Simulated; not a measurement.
# Run report: CH5ClGaN, single-point calculation

CH5ClGaN, computed with RKS PBE0-D4/def2-TZVPP.

The geometry is a transition state. The reaction was set up to form N2–H4 and to break Ga1–N2 and C3–H4 (atoms counted from 1 in the order of the input); sticks are drawn by distance alone. The geometry comes from this level: PBE0-D4/def2-TZVP.

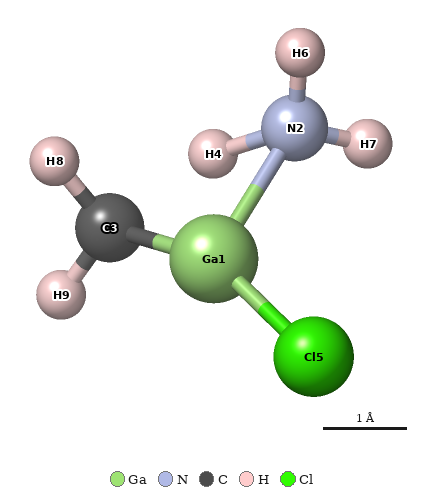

The structure as given in the input (ball-and-stick view, seen at a tilt; atoms are numbered from 1 in the order of the input). Sticks mark near contacts. Bond lengths as drawn: Cl–Ga 2.14 Å, C–Ga 1.90 Å, C–H 1.09 to 1.10 Å, Ga–N 2.03 Å and H–N 1.01 to 1.26 Å.

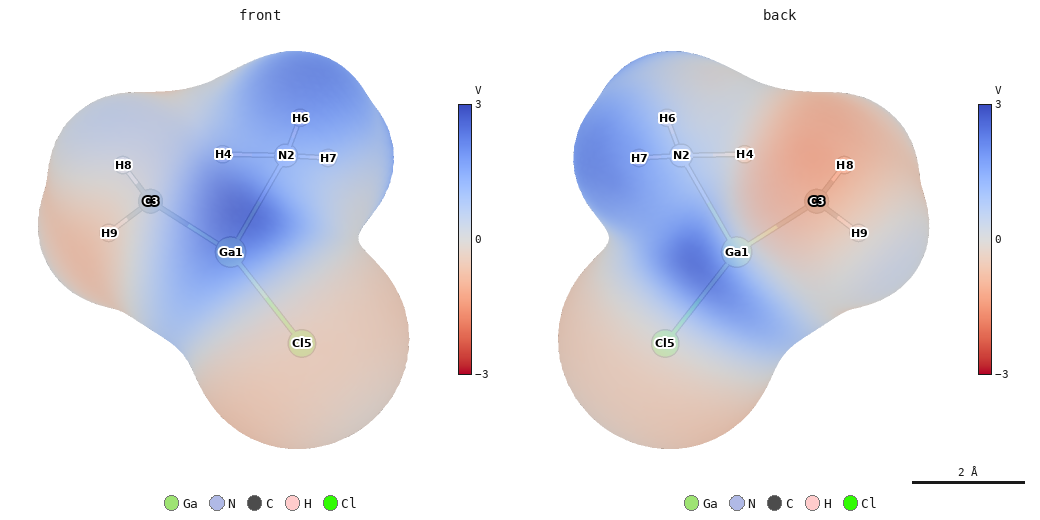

The electrostatic potential painted on the density surface at 0.002 e/bohr³, seen at a tilt and from behind; the colour scale runs from red (negative) to blue (positive).

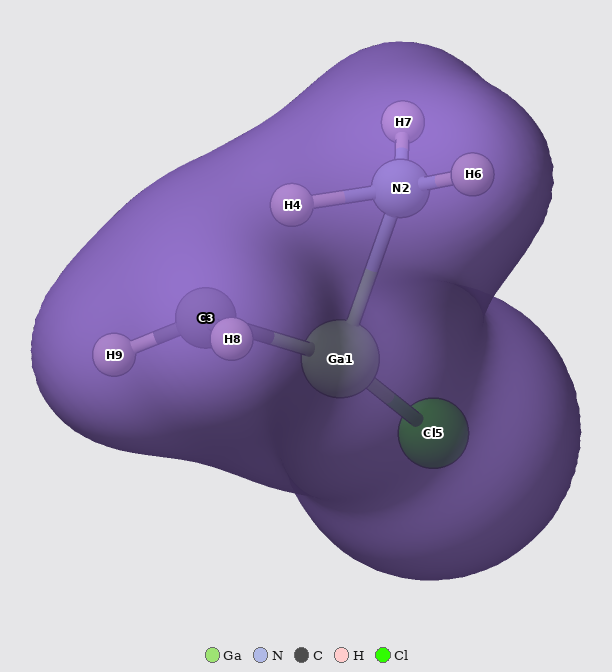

Isosurface of the total electron density at 0.05 e/Å³ (purple), seen at an oblique angle. At this value the surface is in one piece. On the grid the lowest density along these lines, outside the cores, is 0.85 e/Å³ (C–Ga, 1.90 Å), 0.59 e/Å³ (Ga–N, 2.03 Å), 0.68 e/Å³ (Ga–Cl, 2.14 Å) and 2.3 e/Å³ (N–H, 1.01 Å).

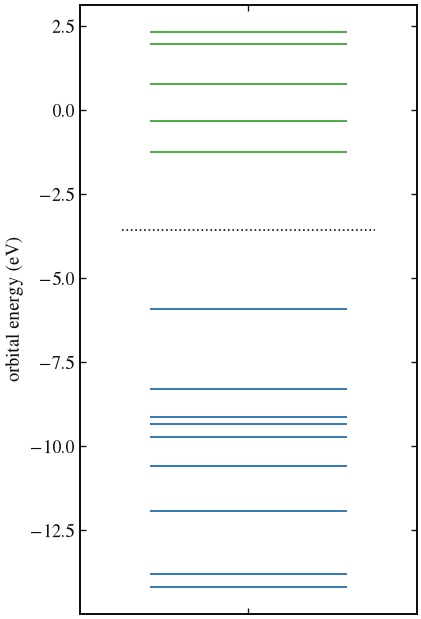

Orbital energies near the frontier; the dotted line parts filled from empty levels, and levels within 0.02 eV of each other stand side by side. Highest filled −5.91 eV, lowest empty −1.25 eV, 4.66 eV apart.

The input that produced these results follows, with the program's output.

**Input**
```yaml
crystal:
  periodic: [false, false, false]
  atoms:
    - {symbol: Ga, position_ang: [-0.431959, 0.704861, 0.673723]}
    - {symbol: N, position_ang: [1.271717, -0.180750, 0.017002]}
    - {symbol: C, position_ang: [-1.223535, -0.371052, -0.671294]}
    - {symbol: H, position_ang: [0.272537, -0.724753, -0.533812]}
    - {symbol: Cl, position_ang: [-0.231100, 1.678228, 2.565143]}
    - {symbol: H, position_ang: [1.979061, 0.303122, -0.523273]}
    - {symbol: H, position_ang: [1.736205, -0.818472, 0.652989]}
    - {symbol: H, position_ang: [-1.130900, 0.144953, -1.635953]}
    - {symbol: H, position_ang: [-2.241925, -0.736237, -0.544525]}
basis:
  gaussian: {orbitals: def2-TZVPP}
hamiltonian: {xc: pbe0, dispersion: d4}
output: {orbitals: {seedname: orbitals}}
```

Command:
```bash
dft run in.yaml --threads 4 --pin off --events-out ev --progress --plain --max-ram 9574MiB
```

**Log**
```
Functional definition: PBE0
  name "PBE0"
  cite "Adamo & Barone, J. Chem. Phys. 110, 6158 (1999) doi:10.1063/1.478522"
  cite "Perdew, Burke & Ernzerhof, Phys. Rev. Lett. 77, 3865 (1996) doi:10.1103/PhysRevLett.77.3865"
  parent pbe
  parameter a = 0.25
  parameter kappa = 0.804
  parameter beta = 0.06672455060314922
  exchange = (1 - a)*pbe_x(kappa = kappa, mu = beta*pi^2/3) + a*exact_x
  correlation = pbe_c(beta = beta)
1368 factors; their error is unknown
mean field evaluation 1: about -67483.0433 eV, gradient 7.9e1 eV
mean field evaluation 2: about -67443.6882 eV, gradient 1.3e2 eV
mean field evaluation 4: about -67495.8621 eV, gradient 9.3e0 eV
mean field evaluation 8: about -67496.0347 eV, gradient 2.5e-1 eV
mean field evaluation 16: about -67496.2521 eV, gradient 1.7e-4 eV
mean field -67496.25209791 eV, -2480.4415139953 hartree, gradient 5.9e-5 eV, S^2 0.000000; 0 other end points of the search recorded, 0 dependent functions left out
reference -67496.25212838 eV, -2480.4415151149 hartree; 33, 33 occupied and 189, 189 virtual orbitals, 1368 factors
Total energy: -67496.41398001 eV, -2480.4474630529 hartree
```

**Summary**

- outcome: converged
- total energy: −67496.4140 eV
- mean-field energy: −67496.2521 eV
- dispersion energy: −0.1619 eV
- SCF solution under orbital rotations: stable
- HOMO: −5.91 eV
- LUMO: −1.25 eV
- hardware: 4 threads of Arm Neoverse N1, 23 GiB of memory available, shared host
- wall time: 4.7 s (CPU time 18 s)
- peak memory: 0.58 GiB
